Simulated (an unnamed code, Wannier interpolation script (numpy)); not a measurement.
# TiAu: cost and accuracy of the Hall conductivities, part 3 of 3

Aim: repeat the whole chain for TiAu with tighter settings, and see what each step buys.

unnamed code; PBEsol, plane waves, spinors with spin–orbit coupling; Wannier interpolation.

So far. Step 8 (SCF on spinors, the unnamed code): The run ends ferromagnetic, in the typed pattern. Step 8 (SCF on spinors, the unnamed code): Against the run before, the free energy moves by -16 meV an atom.

### Step 10. Interpolation on dense meshes

Level of this step: Wannier interpolation of PBEsol plane-wave DFT on spinors with spin-orbit coupling, norm-conserving fully relativistic potentials; rigid bands, intrinsic parts; majority spin along the axis (Wannier interpolation script (numpy)).

The script again builds its own model from the overlaps and sums it.

Contents of berry.in:

```
seed = w
model = projections
fermi_energy = 17.23449
temperature = 300
threads = 2
electrons = 15
moments = 0.000 0.000 0.652  -0.000 0.000 0.090
meshes = 15 15 15  35 35 35  55 55 55
reduce_mesh = true
outer_window = 8.29 54.23
frozen_window = 8.29 21.23
subspace_iterations = 15
spread_steps = 150
start = atomic
broadening = 0.1
plane = -0.5 -0.0 -0.5  1 0 0  0 0 1
plane_points = 61
node_window = 0.2
node_mesh = 14
tight_binding_limit = true
bands_file = bands.tsv
path = 0 0 0  0 0.5 0  0.5 0.5 0  0 0 0  0.5 0.5 0.5  0 0.5 0
check_window = 1.5
```

Run with:

```sh
> python berry.py berry.in
```

What it wrote:

```text
Wannier interpolation of Berry-phase quantities

 bands 86, functions 36, k-points 125 (5 5 5), neighbours 6
 states in the outer window: 64 to 69; frozen: 22 to 24
 subspace: Omega_I = 29.1729 A^2 after 15 iterations; least singular value of the projections 6.23e-02; spread descent 48 steps; share on the trial orbitals 0.9878
 total spread 47.4492 A^2
   n      centre (A)                     spread (A^2)
   1    1.6270    1.6270    1.6270     1.6252
   2    1.6270    1.6270    1.6270     1.6251
   3    1.6270    1.6270    1.6270     2.1077
   4    1.6270    1.6270    1.6270     2.1704
   5    1.6270    1.6270    1.6270     2.1075
   6    1.6270    1.6270    1.6270     2.1701
[...]
sums are averaged over 16 operations of the point group (8 with time reversal)
 Fermi level of the model for 15 electrons at 300 K: 17.2252 eV (-9 meV from the typed one)

 bands on the path within 1.5 eV of the Fermi level: miss against the run's own, r.m.s. 9.6 meV, largest 40 meV (902 levels)
 model ready after 19 s

 anomalous Hall conductivity at the Fermi level (S/cm)
   mesh            T = 0: yz          zx          xy    |  T: yz          zx          xy       seconds   points summed
   15   15   15          0.0         0.0      -567.1  |         0.0         0.0      -676.0       5.5      3375
   35   35   35          0.0         0.0      -555.6  |         0.0         0.0      -676.6       8.6      5000
   55   55   55          0.0         0.0      -676.3  |         0.0         0.0      -637.5      25.4     15750
 mesh 15 15 15: spin Hall z:xy x:yz y:zx     589.2     347.8     295.6; orbital    3263.6    2989.2    2956.5; Nernst   0.000   0.000  -1.170
 mesh 35 35 35: spin Hall z:xy x:yz y:zx     566.4     353.0     293.2; orbital    3230.9    3059.4    2903.4; Nernst   0.000   0.000  -1.371
 mesh 55 55 55: spin Hall z:xy x:yz y:zx     561.4     345.9     289.3; orbital    3216.3    2983.4    2848.4; Nernst   0.000   0.000  -1.489
 without the off-diagonal position elements, mesh 35 35 35, at T:         0.0         0.0      -682.0
 largest part removed by the averaging on the shifted mesh 15 15 15 (noise of model and mesh): ahc 63, shc 23, ohc 71

 at the Fermi level, T = 300 K: states below 15.001, density of states 2.165 /eV a cell
 anomalous Nernst conductivity yz zx xy (A/(m K)):     0.000     0.000    -1.489
 plasma energies xx yy zz (eV):    3.884    3.884    3.951
 spin moment of the model (muB):    0.000    0.000    0.964
 orbital moment about the atoms (muB):   0.0000   0.0000   0.0509
 spin Hall conductivity ((hbar/e) S/cm); rows current, columns field
   x         0.0        0.0        0.0
             0.0        0.0      345.9
             0.0     -289.3        0.0
   y         0.0        0.0     -345.9
             0.0        0.0        0.0
           289.3        0.0        0.0
   z         0.0      561.4        0.0
          -561.4        0.0        0.0
             0.0        0.0        0.0
 orbital (atom-centred) Hall conductivity ((hbar/e) S/cm); rows current, columns field
   x         0.0        0.0        0.0
             0.0        0.0     2983.4
             0.0    -2848.4        0.0
   y         0.0        0.0    -2983.4
             0.0        0.0        0.0
          2848.4        0.0        0.0
   z         0.0     3216.3        0.0
         -3216.3        0.0        0.0
             0.0        0.0        0.0
[...]
curvature map on 61 x 61 points: largest |Omega| x y z (A^2)       73.5        0.0       75.8

 touching points of neighbouring bands within 0.2 eV: 40 found (11 s; the search isn't exhaustive)
    k (fractional)              lower band  E-EF (eV)  Chern number
   0.0000   0.0000   0.0057       13      -0.031 line or unresolved
   0.5000   0.0000  -0.4961       15       0.053 line or unresolved
   0.0000   0.5000  -0.4961       15       0.053 line or unresolved
   0.2227   0.2227   0.2200       13      -0.077       -1
   0.5000   0.0000   0.0180       17       0.075 line or unresolved
   0.0000   0.5000   0.0180       17       0.075 line or unresolved
   0.5000  -0.0675  -0.1234       16       0.093 line or unresolved
  -0.0675   0.5000  -0.1234       16       0.093 line or unresolved
   0.0000   0.0000  -0.0057       13      -0.031 line or unresolved
   0.0000  -0.2724  -0.2728       14      -0.087 line or unresolved
  -0.2724   0.0000  -0.2728       14      -0.087 line or unresolved
  -0.2227  -0.2227   0.2200       13      -0.077       -1
  -0.2227   0.2227   0.2200       13      -0.077       -1
   0.2227  -0.2227   0.2200       13      -0.077       -1
   0.2227   0.2227  -0.2200       13      -0.077       +1
  -0.2227  -0.2227  -0.2200       13      -0.077       +1
   0.3024   0.0000   0.3024       15      -0.056 line or unresolved
   0.0000   0.3024   0.3024       15      -0.056 line or unresolved
   0.2447  -0.2148  -0.2133       13      -0.089       -1
  -0.2148   0.2447  -0.2133       13      -0.089       -1
   0.0194  -0.3470  -0.5000       15       0.141 line or unresolved
  -0.3470   0.0194  -0.5000       15       0.141 line or unresolved
   0.0000  -0.2671   0.3132       14      -0.180 line or unresolved
  -0.2671   0.0000   0.3132       14      -0.180 line or unresolved
   0.0000   0.5000  -0.3501       15       0.146 line or unresolved
   0.5000   0.0000  -0.3501       15       0.146 line or unresolved
   0.0000   0.3141  -0.2664       14      -0.184 line or unresolved
   0.3141   0.0000  -0.2664       14      -0.184 line or unresolved
   0.2963   0.3104   0.0000       14      -0.167 line or unresolved
  -0.2599  -0.2645   0.0000       15       0.041 line or unresolved
  -0.2677  -0.2480   0.0000       15       0.058 line or unresolved
   0.2128  -0.2624   0.0000       15       0.150 line or unresolved
  -0.2624   0.2128   0.0000       15       0.150 line or unresolved
  -0.2647   0.2594   0.0000       15       0.041 line or unresolved
   0.2594  -0.2647   0.0000       15       0.041 line or unresolved
   0.2265   0.1605   0.5000       15      -0.084 line or unresolved
   0.1605   0.2265   0.5000       15      -0.084 line or unresolved
  -0.5000   0.0000   0.3501       15       0.146 line or unresolved
   0.0000  -0.5000   0.3501       15       0.146 line or unresolved
  -0.5000   0.0675   0.1234       16       0.093 line or unresolved

 done after 83 s
```

Run time: 83 s. Hardware: 2 threads of Arm Neoverse V1, shared host; peak memory 0.57 GiB; 2.2 min of CPU time.

The model follows the run's bands within 1.5 eV of the Fermi energy to 9.6 meV r.m.s. and 40 meV at worst, inside the 50 and 400 meV that were set as limits.

On the meshes from coarse to fine the Hall conductivity along the spin axis at 300 K reads -676, -677 and -637 S/cm. The last step changes it by about 6 %.

On the meshes from coarse to fine the spin Hall component z:xy at 300 K reads 589, 566 and 561 (hbar/e) S/cm. The last step changes it by under 1 %, so at the Fermi energy the sum has settled for this model.

### Step 11. Trends

```
                              run  Hall conductivity along the spin axis (S/cm)  spin Hall conductivity ((hbar/e) S/cm)  miss along the path near the Fermi energy, r.m.s. (eV)  core-minutes
 800 eV, SCF 5×5×5, Wannier 4×4×4                                          -757                                     597                                                  0.0115           8.9
 910 eV, SCF 7×7×7, Wannier 4×4×4                                          -622                                     538                                                  0.0126            13
1140 eV, SCF 8×8×8, Wannier 5×5×5                                          -638                                     561                                                 0.00962            18
```

The runs together. Table of anomalous Hall conductivity by shift of the Fermi energy, zero at the neutral filling:

```
shift of the Fermi energy (eV)  800 eV, SCF 5×5×5, Wannier 4×4×4 (S/cm)  910 eV, SCF 7×7×7, Wannier 4×4×4 (S/cm)  1140 eV, SCF 8×8×8, Wannier 5×5×5 (S/cm)
                          -1.4                                      112                                      209                                       176
                          -1.2                                     39.2                                     83.3                                      57.5
                          -1.0                                      0.2                                     28.3                                       2.9
                          -0.8                                       18                                     70.9                                      -2.4
                          -0.6                                      194                                      221                                       204
                          -0.4                                      328                                      356                                       448
                          -0.2                                      442                                      424                                       376
                           0.0                                     -757                                     -622                                      -637
                           0.2                                     -182                                      287                                      93.7
                           0.4                                      455                                      493                                       377
                           0.6                                      449                                      253                                       191
                           0.8                                     83.3                                     47.1                                       9.5
                           1.0                                      489                                     75.4                                       161
                           1.2                                      411                                      319                                       408
                           1.4                                      223                                    -7.50                                       520
```

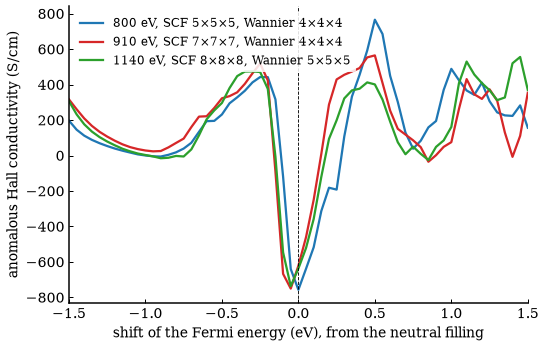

Anomalous Hall conductivity against shift of the Fermi energy.

### Step 12. Outcome

| Property | Result |
| --- | --- |
| Hall conductivity along the spin axis, 800 eV, SCF 5×5×5, Wannier 4×4×4 | -757 S/cm, in doubt |
| Hall conductivity along the spin axis, 910 eV, SCF 7×7×7, Wannier 4×4×4 | -622 S/cm, in doubt |
| Hall conductivity along the spin axis, 1140 eV, SCF 8×8×8, Wannier 5×5×5 | -638 S/cm |

**Reading.** From the first to the last of the runs compared the Hall conductivity along the spin axis goes from -757 to -638 S/cm, at 2.1 times the cost; the last two runs differ by about 16, less than the last mesh step of their own sums (186), so at the Fermi energy no effect of these settings is shown. In doubt for 800 eV, SCF 5×5×5, Wannier 4×4×4: the Hall value (not converged in the mesh). In doubt for 910 eV, SCF 7×7×7, Wannier 4×4×4: the Hall value (not converged in the mesh). The key l_leaves_out is set in some of the runs alone, so the orbital Hall values in their logs rest on different operators. The spin Hall value goes 597 → 538 → 561. Even the last cutoff lies under the one recommended for the potentials. The net moment goes 0.79 → 1.09 → 1.00 μB, and the miss along the path 11 → 13 → 9.6 meV. Only the intrinsic part is computed; wherever there are carriers, scattering adds side-jump and skew parts of either sign. The typed magnetic state was kept; it was not shown to be the lowest, and a real sample may order otherwise.

[Logs and program files are shortened in this print: banners, set-up blocks, solver, clock and traceback lines can be left out without a mark of their own.]

[Logs are printed without paths, hosts, clocks, repeated set-up lines and the standing remarks that a program may print on its own settings, such as how far it seeks lower states.]

[Hosts, paths, dates, database ids (printed as entryN), source tags and the programs' standing remarks are cut or masked in the printed files.]

[Where a cell is said to come from a database of computed structures, the database is the Materials Project.]

[Lattice constants of own cells that a recipe calls measured were typed without a cited source.]
